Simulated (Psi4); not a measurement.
**CH3Cl (SMILES CCl) at TPSS/def2-TZVPP**

What is the energy change on altering one bond length of CH3Cl at TPSS/def2-TZVPP? Input form: a Python script.

The calculation is run with Psi4 1.11.

1 further run of the same task is left out (it didn't finish).

**Experimental background.**

From NIST CCCBDB, for the gas: dipole moment 1.87 D.

The results are compared with them further down.

## 1. Starting point

The species is CH3Cl (5 atoms), meant as a singlet with charge 0. SMILES: `CCl`. The coordinates come from a PBE0-D4/def2-TZVP relaxation.

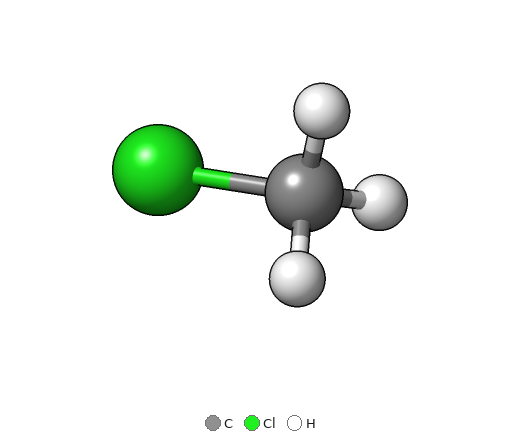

The structure, seen from a chosen angle (carbon grey, chlorine green, hydrogen white).

## 2. A single-point energy at TPSS/def2-TZVPP

The input, ch3cl.xyz:

```xyz
5
CH3Cl
C     -0.120900     0.010000     0.051300
Cl     1.469400    -0.290800    -0.672500
H     -0.284800    -0.715400     0.844700
H     -0.880000    -0.097100    -0.720100
H     -0.133800     1.019700     0.455100
```

The input, job.py:

```python
import psi4

psi4.set_memory('1600 MB')
psi4.set_num_threads(1)
psi4.set_output_file('psi4.out', False)

with open('ch3cl.xyz') as f:
    atoms = ''.join(f.readlines()[2:])
molecule = psi4.geometry('0 1\n' + atoms + 'symmetry c1\nno_reorient\nno_com')

psi4.set_options({
    'puream': True,
    'e_convergence': 1e-09,
    'd_convergence': 1e-08,
    'scf_type': 'pk',
    'dft_radial_points': 99,
    'dft_spherical_points': 590,
})

e_tot, wfn = psi4.energy('tpss/def2-TZVPP', molecule=molecule, return_wfn=True)
psi4.oeprop(wfn, 'WIBERG_LOWDIN_INDICES', 'DIPOLE', 'LOWDIN_CHARGES')
print(f'total energy {e_tot:.8f} hartree = {e_tot * 27.211386:.5f} eV')
```

Started as:

```sh
python job.py
```

psi4.out:

```text
[...]
  Running in c1 symmetry.
[...]
  Nuclear repulsion =   51.538287153676670
[...]
  Multiplicity = 1
[...]
  Nalpha       = 13
  Nbeta        = 13
[...]
    Number of basis functions: 115
[...]
   @RKS iter   1:  -499.93166016848051   -9.30131e-02   6.24828e-03 DIIS/ADIIS
[...]
   @RKS iter  10:  -500.16926302662841   -8.18545e-12   5.41449e-09 DIIS
[...]
    Orbital Energies [Eh]
    ---------------------
    Doubly Occupied:
       1A   -100.977653     2A    -10.042508     3A     -9.228312
       4A     -7.008047     5A     -6.997346     6A     -6.997346
       7A     -0.792607     8A     -0.627030     9A     -0.411992
      10A     -0.411970    11A     -0.379314    12A     -0.261532
      13A     -0.261528
[...]
  @RKS Final Energy:  -500.16926302662841
   => Energetics <=
    Nuclear Repulsion Energy =             51.5382871536766700
    One-Electron Energy =                -790.8822220400224978
    Two-Electron Energy =                 274.0085145028298257
    DFT Exchange-Correlation Energy =     -34.8338426431124830
    Empirical Dispersion Energy =           0.0000000000000000
    VV10 Nonlocal Energy =                  0.0000000000000000
    Total Energy =                       -500.1692630266284141
[...]
 Multipole Moments:
 ------------------------------------------------------------------------------------
     Multipole            Electronic (a.u.)      Nuclear  (a.u.)        Total (a.u.)
 ------------------------------------------------------------------------------------
 L = 1.  Multiply by 2.5417464519 to convert [e a0] to [Debye]
 Dipole X            :        -44.0423394           43.3801750           -0.6621644
 Dipole Y            :          8.9623749           -8.8371153            0.1252597
 Dipole Z            :         20.2285321          -19.9271620            0.3013701
 Magnitude           :                                                    0.7382247
[...]
```

The script printed:

```text
total energy -500.16926303 hartree = -13610.29888 eV
```

Wall time 55 s (1 thread of Intel Xeon Platinum 8259CL at 2.50GHz (Skylake/Cascade Lake), shared host); peak memory 0.68 GiB.

## 3. The distorted shape: energy and forces at TPSS/def2-TZVPP

The input, calc.py:

```python
import psi4

psi4.set_memory('1600 MB')
psi4.set_num_threads(1)
psi4.set_output_file('psi4.out', False)

m = psi4.geometry("""
0 1
C     -0.07359916     0.70432927    -0.65274164
Cl     2.93163229     0.13589965    -2.02052541
H     -0.53819400    -1.35191007     1.59625166
H     -1.50809026     0.50193960    -2.11047637
H     -0.09797663     2.61238574     0.11032977
units au
symmetry c1
no_reorient
no_com
""")

options = {'basis': 'def2-TZVPP', 'puream': True, 'e_convergence': 1e-09, 'd_convergence': 1e-08, 'scf_type': 'pk', 'dft_radial_points': 99, 'dft_spherical_points': 590}
psi4.set_options(options)

result = psi4.gradient('tpss', molecule=m)
print('gradient / Eh bohr^-1')
print(result.np.round(6))
```

Started as:

```sh
python calc.py
```

psi4.out:

```text
[...]
  Running in c1 symmetry.
[...]
  Nuclear repulsion =   49.878094376736279
[...]
  Multiplicity = 1
[...]
  Nalpha       = 13
  Nbeta        = 13
[...]
    Number of basis functions: 115
[...]
   @RKS iter   1:  -499.84567928106804   -1.21425e-01   6.15415e-03 ADIIS/DIIS
[...]
   @RKS iter  12:  -500.09726107157394   -6.70752e-12   2.44958e-09 DIIS
[...]
    Orbital Energies [Eh]
    ---------------------
    Doubly Occupied:
       1A   -100.988375     2A    -10.080738     3A     -9.238567
       4A     -7.018299     5A     -7.007951     6A     -7.007402
       7A     -0.796170     8A     -0.613738     9A     -0.418356
      10A     -0.390423    11A     -0.349994    12A     -0.268673
      13A     -0.257484
[...]
  @RKS Final Energy:  -500.09726107157394
   => Energetics <=
    Nuclear Repulsion Energy =             49.8780943767362785
    One-Electron Energy =                -787.4325965431530676
    Two-Electron Energy =                 272.1536966799523043
    DFT Exchange-Correlation Energy =     -34.6964555851094190
    Empirical Dispersion Energy =           0.0000000000000000
    VV10 Nonlocal Energy =                  0.0000000000000000
    Total Energy =                       -500.0972610715739393
[...]
 Multipole Moments:
 ------------------------------------------------------------------------------------
     Multipole            Electronic (a.u.)      Nuclear  (a.u.)        Total (a.u.)
 ------------------------------------------------------------------------------------
 L = 1.  Multiply by 2.5417464519 to convert [e a0] to [Debye]
 Dipole X            :        -47.7808659           47.2518931           -0.5289729
 Dipole Y            :         -8.0708514            8.2986849            0.2278336
 Dipole Z            :         38.7886064          -38.6692767            0.1193297
 Magnitude           :                                                    0.5881836
[...]
  -Total Gradient:
     Atom            X                  Y                   Z
    ------   -----------------  -----------------  -----------------
       1        0.006234996625     0.046327440561    -0.047970738648
       2        0.001214562967     0.000743668921    -0.001473451838
       3       -0.009608746904    -0.059087739292     0.062250089203
       4        0.002391884426     0.007984308035    -0.004325755463
       5       -0.000234933658     0.004032827734    -0.008479204447
[...]
```

On the terminal:

```text
gradient / Eh bohr^-1
[[ 0.006235  0.046327 -0.047971]
 [ 0.001215  0.000744 -0.001473]
 [-0.009609 -0.059088  0.06225 ]
 [ 0.002392  0.007984 -0.004326]
 [-0.000235  0.004033 -0.008479]]
```

Run time: 74 s. Hardware: 1 thread of Intel Xeon Platinum 8259CL at 2.50GHz (Skylake/Cascade Lake), shared host; peak memory 0.68 GiB.

## 4. Summary of results

At TPSS/def2-TZVPP:

| quantity | value |
| --- | --- |
| first shape: total energy | -500.16926 Eh |
| first shape: dipole moment | 1.88 D |
| first shape: HOMO energy | -7.12 eV |
| first shape: LUMO energy | -0.02 eV |
| first shape: HOMO–LUMO gap | 7.10 eV |
| distorted shape: total energy | -500.09726 Eh |
| distorted shape: dipole moment | 1.50 D |
| distorted shape: HOMO energy | -7.01 eV |
| distorted shape: LUMO energy | -1.58 eV |
| distorted shape: HOMO–LUMO gap | 5.42 eV |
| distorted shape: largest force on an atom | 4.441 eV/Å |
| energy change with the C1–H3 bond stretched from 1.087 to 1.631 Å | 1.959 eV |

In words: With the C1–H3 bond stretched from 1.087 to 1.631 Å the energy rises by 1.96 eV (45 kcal/mol). The first shape isn't relaxed at this level, so the change isn't measured from a minimum. The measured dipole moment is 1.87 D (NIST CCCBDB); the computed value is within 0.01 D.
